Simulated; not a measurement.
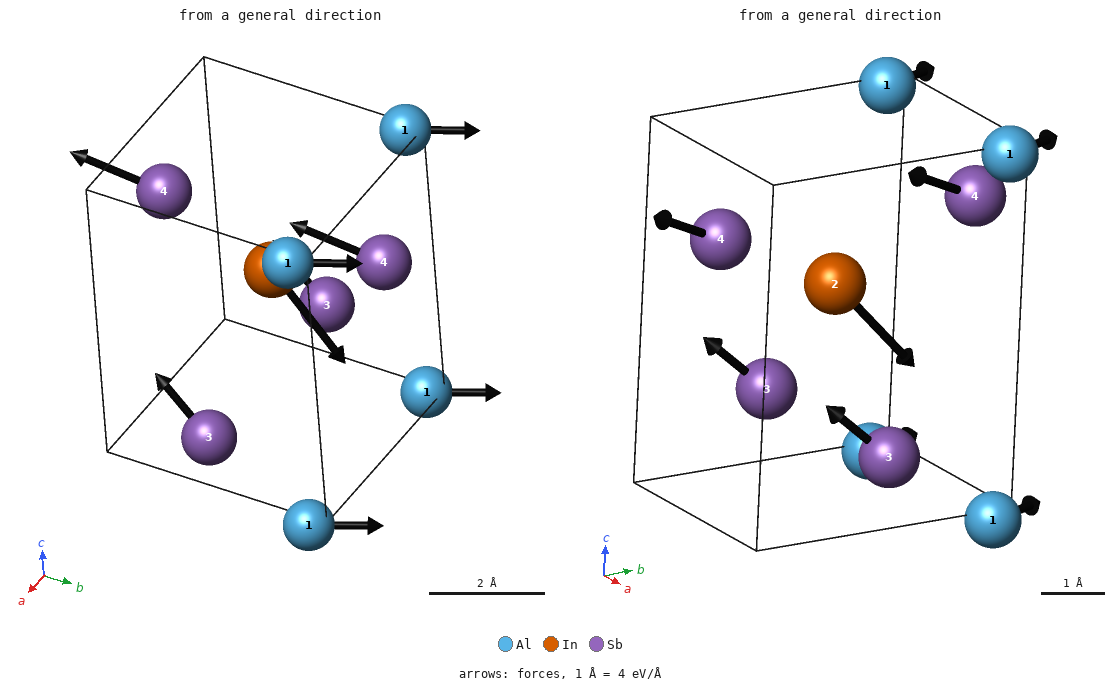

Drawn in the spheres-only manner and seen from two general directions. One simulation cell is framed, with atoms on its boundary repeated. The arrows are the computed forces on the atoms.

System: AlInSb2. Electronic-structure method: DFT r2SCAN, scalar-relativistic, plane waves, PAW. Parameters: a basis cut at 500 eV, a 6×6×4 grid in reciprocal space, Gaussian smearing of 0.05 eV, no spin polarisation.

Is this an equilibrium geometry?

Answer. No. The atoms still feel forces of up to about 6.7 eV/Å, far above a usual threshold of 0.01 to 0.03 eV/Å.

Name the atom under the greatest force.

Answer. In2, about 6.7 eV/Å.

Average the force magnitudes by element.

Answer. Mean magnitudes: about Al 3.6 eV/Å, In 6.7 eV/Å, Sb 4.8 eV/Å.

It goes back to a structure listed in the Materials Project. The cell was then strained or its atoms displaced on purpose. A calculation with the program used it as input.

The r2SCAN single point behind this (4 atoms in its input) took 31 s of wall time on 2 threads of Arm Neoverse V1, with a peak memory of 0.68 GiB. The host was shared, so the time is rough. The program was a development build.
